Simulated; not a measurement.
# Valence photoemission of square MgCl₂ monolayer compressed by 3 %: which shell makes which peak

Square MgCl₂ monolayer compressed by 3 %, a = 3.815 Å in the plane. A PBEsol calculation by the program (a plane-wave cutoff of 420 eV and 8 × 8 × 1 k-points). Each shell's density of states is weighted with its atomic cross section and its angular factor (linearly polarised light, analyser at 10°) and broadened (Gaussian of 0.35 eV, Lorentzian of 0.2 eV growing by 0.05 eV per eV of depth). Atoms further below the surface count less.

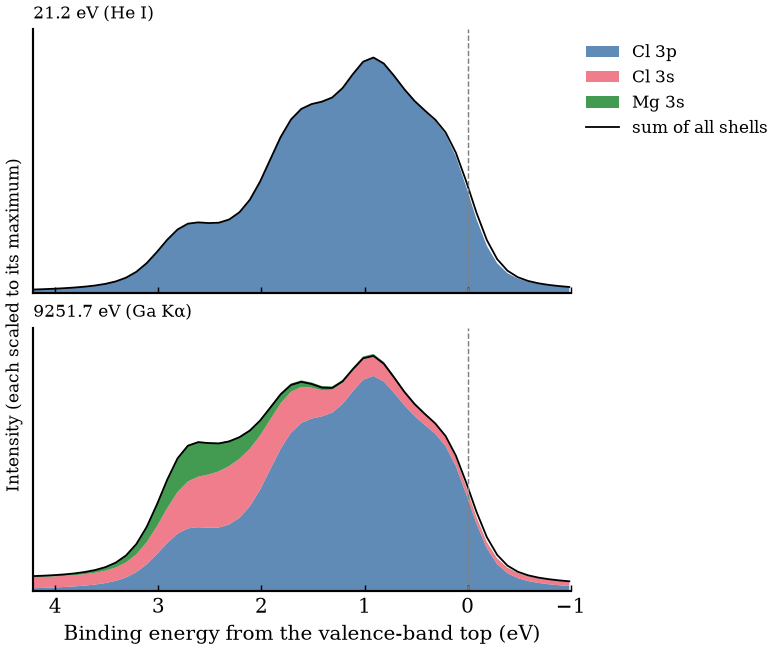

At 21.2 eV the plotted intensity is Cl 3p alone. At 9251.7 eV the plotted intensity is mainly Cl 3p (73 %) with Cl 3s (20 %). The share of Cl 3s grows the most on going to the higher photon energy. Between 21.2 and 9251.7 eV the cross section per electron falls by a factor of 3.3 × 10⁶ for Cl 3p and of 91000 for Mg 3s. Another strong line lies outside the plot: Cl 3s at 12.8 eV (with 9251.7 eV photons).

Kohn–Sham levels stand in for ionisation energies here, which is an approximation.

Cost of the run (SCF, states at listed k-points and DOS, PBEsol, MgCl2, 3 atoms, k-mesh 8×8×1, cutoff 420 eV): 4.8 s of wall time on 4 threads of Intel Xeon at 2.60GHz (Ice Lake), shared host.
